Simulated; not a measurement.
Single-point calculation, with input and output: Ir

System: Ir (Fm-3m, 1 atom in the cell).
Method: DFT, PBE, plane waves, PAW, no spin polarisation.

The structure derives from an entry of the Crystallography Open Database.

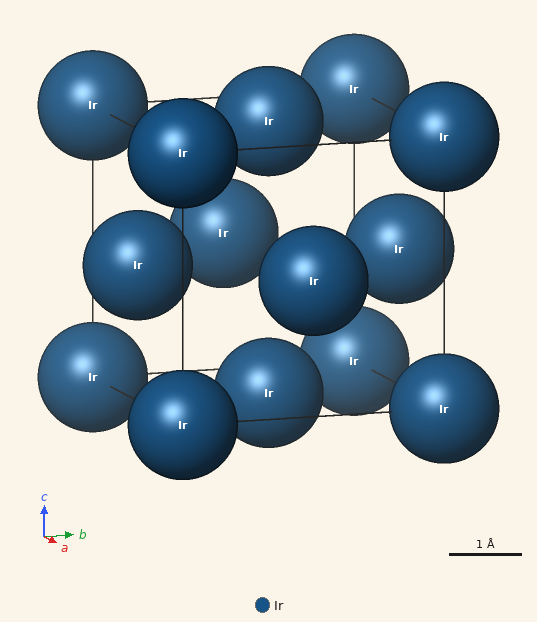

Figure 1. The structure (spheres-only view of the cell 4 times as large as that of the calculation, set on its symmetry axes, seen slightly off an axis).

## The input
```yaml
crystal:
  lattice:
    - [0.0, 1.9353345216, 1.9353345216]
    - [1.9353345216, 0.0, 1.9353345216]
    - [1.9353345216, 1.9353345216, 0.0]
  atoms:
    - { symbol: Ir, position: [0.0, 0.0, 0.0] }
basis:
  ecutwfc: 420
kpoints:
  mp_grid: { grid: [18, 18, 18] }
hamiltonian:
  xc: pbe
scf:
  occupations: { method: gaussian, width: 0.1 }
output:
  forces: true
  eigenvalues: true
  stress: true
```

Command:
```bash
dft run input.yaml --threads 2 --pin off --max-ram 5120MiB --backend cpu --events-out ev --progress --plain --runs-dir out
```

## Output
```
Engine: dft, aarch64-unknown-linux-gnu
Pseudopotentials: kind: paw
Pseudopotential: Ir, paw, valence charge 17, recommended cutoff 420 eV (normal), Ir.paw
Functional definition: PBE
  parameter kappa = 0.804
  parameter beta = 0.06672455060314922
  exchange = pbe_x(kappa = kappa, mu = beta*pi^2/3)
  correlation = pbe_c(beta = beta)
Crystal: 1 atoms, lattice volume = 14.498 Å³
Basis set: ecut = 420 eV, 283 PW (Γ), exchange–correlation on 40×40×40 points (8 copies of the dense FFT grid, shifted against one another)
Bands: 13, of which v1, the nominal top of the filled ones, is band 9 counted from 1 (8 counted from 0)
Symmetry: 48 space group operations
Space group: Fm-3m (ITA 225), of the structure as read, at distance tolerance 2.4e-5 Å
k-points: 195 of 5832
Non-local potential: Ir, projectors of the file, l = 0: 3, l = 1: 2, l = 2: 2, l = 3: 1
PAW form: soft (Blöchl's): semilocal exchange-correlation on the pseudo side does not see the compensation charge
PAW one-centre angular grid: Ir, 590 points (default); XC on 64 Gauss nodes
Initial density: superposition of atomic densities (neutral atoms: chi_scale 0, normalization atom), corrected by the library's trained network
Initial wavefunctions: pseudopotential atomic-orbital guess
Functional: x = pbe(κ = 0.804, μ = 0.2195149727645171), c = pbe(β = 0.06672455060314922)
SCF iter   1: F=—  HF=-11935.312354 eV  |F-HF|=—  |Δ(HF+E_count)|=         —  Δρ=3.90e-3  dr2=2.79e-4  ethr=1.77e-3  ⟨swp⟩=5.0  Hψ=12739  notcnv=0
preconditioner: auto → none  [metal: Δε(μ)=0.009 eV  Ē_g=13.939 eV  σ=0.100 eV  W_gap=0.05  n_scr=0 (ndim 8)  ℏωp=29.3 eV  f_vac=0.000  D(μ)=1.06/eV (n_scr^D=14)]
SCF iter   2: F=—  HF=-11935.313090 eV  |F-HF|=—  |Δ(HF+E_count)|=   7.36e-4  Δρ=2.02e-3  dr2=7.85e-5  ethr=1.64e-6  ⟨swp⟩=2.6  Hψ=5417  notcnv=0
SCF iter   3: F=—  HF=-11935.313399 eV  |F-HF|=—  |Δ(HF+E_count)|=   3.09e-4  Δρ=3.22e-4  dr2=1.44e-5  ethr=4.62e-7  ⟨swp⟩=2.0  Hψ=3354  notcnv=0
SCF iter   4: F=—  HF=-11935.313394 eV  |F-HF|=—  |Δ(HF+E_count)|=   4.67e-6  Δρ=8.53e-5  dr2=7.40e-7  ethr=8.49e-8  ⟨swp⟩=2.3  Hψ=3359  notcnv=0
iter 5 did not close the SCF: its close was put off for the readings that it lacked (scf_convergence_deferred on its scf_iter line)
SCF iter   5: F=-11935.313394 eV  HF=-11935.313394 eV  |F-HF|=3.34e-8  |Δ(HF+E_count)|=   1.98e-7  Δρ=3.14e-5  dr2=8.09e-8  ethr=4.35e-9  ⟨swp⟩=1.7  Hψ=2963  notcnv=0
SCF iter   6: F=-11935.313394 eV  HF=-11935.313394 eV  |F-HF|=6.29e-10  |Δ(HF+E_count)|=   1.49e-8  Δρ=3.02e-6  dr2=9.52e-10  ethr=4.76e-10  ⟨swp⟩=3.4  Hψ=9065  notcnv=0
SCF 1 converged in 6 iterations: F = -11935.313394 eV  dr2 = 9.52e-10
  greatest PAW one-centre occupation: 1.000 electrons in one spin orbital (limit 2), on the Ir atom at site 0 (counted from 0), in its partial waves of l = 0
SCF converged after 6 iterations
Free energy (F): -11935.313394 eV
Harris-Foulkes:  -11935.313394 eV  (|F-HF|=6.29e-10)
Internal energy: -11935.308092 eV  (E = F + TS)
E sigma→0 (E₀):  -11935.310743 eV
Entropy (-TS):   -0.005302 eV (-5.302 meV/atom)
Fermi energy:    25.076697 eV
--- Per-component energies (eV) ---
  E_band       = -93.850492
  E_kinetic    = 622.429407
  E_local      = -1091.723098  (includes V_loc(G=0)·N_el)
  E_nonlocal   = 72.521562
  E_hartree    = 417.302038
  E_xc         = -267.838318
  E_vxc        = -299.924451  (∫ρ·V_xc dr)
  E_paw        = -9223.323469  (= ΣΔE_a)
  E_vpaw       = -231.759106  (= ΣTr[D̂ρ^β])
  E_aug_tail   = 0.000054  (compensation charges beyond the density's cutoff)
  E_ewald      = -2464.676267
  E_smearing   = -0.005302  (= −TS)
  E_closure    = 0.000000  (closes the sum)
  Σ components = -11935.313394   (vs F -11935.313394, Δ=0.00e0)
--- Forces (eV/Å), atoms counted from 1 ---
  atom   1  Ir    -0.00000000    -0.00000000    -0.00000000
  max |Σ_I F_I| component: 1.81e-31 eV/Å
--- Stress (GPa, compression-positive) ---
       -0.022639       0.000000       0.000000
       -0.000000      -0.022639      -0.000000
       -0.000000       0.000000      -0.022639
  P = ⅓ Tr σ = -0.0226 GPa (-0.226 kbar)
--- Band table (eV; the first three rows and the last of 195) ---
  k-point 0: bands = ["-67.7591", "-24.2658", "-24.2658", "-24.2658", "14.1760", "21.2966", "21.2966", "21.2966", "23.8884", "23.8884", "38.7147", "44.0911", "44.0911"]
  k-point 1: bands = ["-67.7573", "-24.2885", "-24.2690", "-24.2690", "14.3108", "21.2248", "21.3545", "21.3545", "23.8507", "23.8507", "38.9461", "43.4447", "44.3133"]
  k-point 2: bands = ["-67.7522", "-24.3535", "-24.2779", "-24.2779", "14.7017", "21.0405", "21.5060", "21.5060", "23.7686", "23.7686", "39.5829", "42.1201", "44.9615"]
  k-point 194: bands = ["-67.6808", "-24.7804", "-24.7085", "-24.5415", "18.9270", "19.8464", "20.8663", "23.4077", "26.4743", "33.0042", "33.2210", "34.5062", "38.0561"]
```

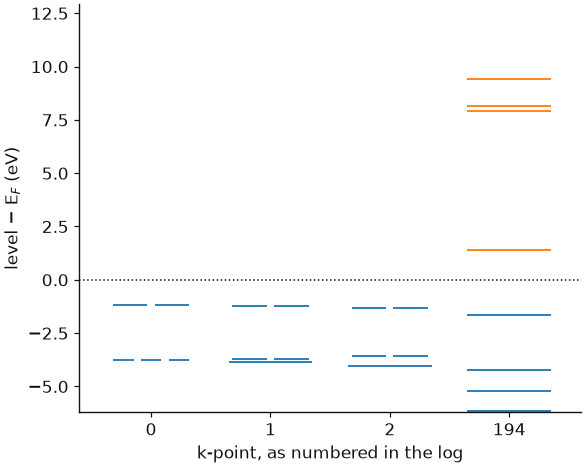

Figure 2. Kohn–Sham levels near the Fermi level (dotted) at the few k-points that the log prints; levels within 0.02 eV of each other stand side by side. The system is metallic on the full mesh.

## Summary

```json
{"quantity": "outcome", "value": "converged"}
{"quantity": "space group (tolerance 0.01 Å)", "value": "Fm-3m (225)"}
{"quantity": "electrons treated", "value": "17"}
{"quantity": "free energy", "value": "−11935.3134 eV"}
{"quantity": "Fermi energy", "value": "25.077 eV"}
{"quantity": "gap on the k-point mesh", "value": "none (metallic)"}
{"quantity": "pressure", "value": "−0.02 GPa"}
{"quantity": "largest force (length of the vector)", "value": "under 0.001 eV/Å"}
{"quantity": "hardware", "value": "2 threads of Arm Neoverse V1, 24 GiB of memory available, shared host"}
{"quantity": "wall time", "value": "1.2 s (CPU time 2.2 s)"}
{"quantity": "peak memory", "value": "0.29 GiB"}
```

## Notes

Spin–orbit coupling is left out, which matters for Ir.
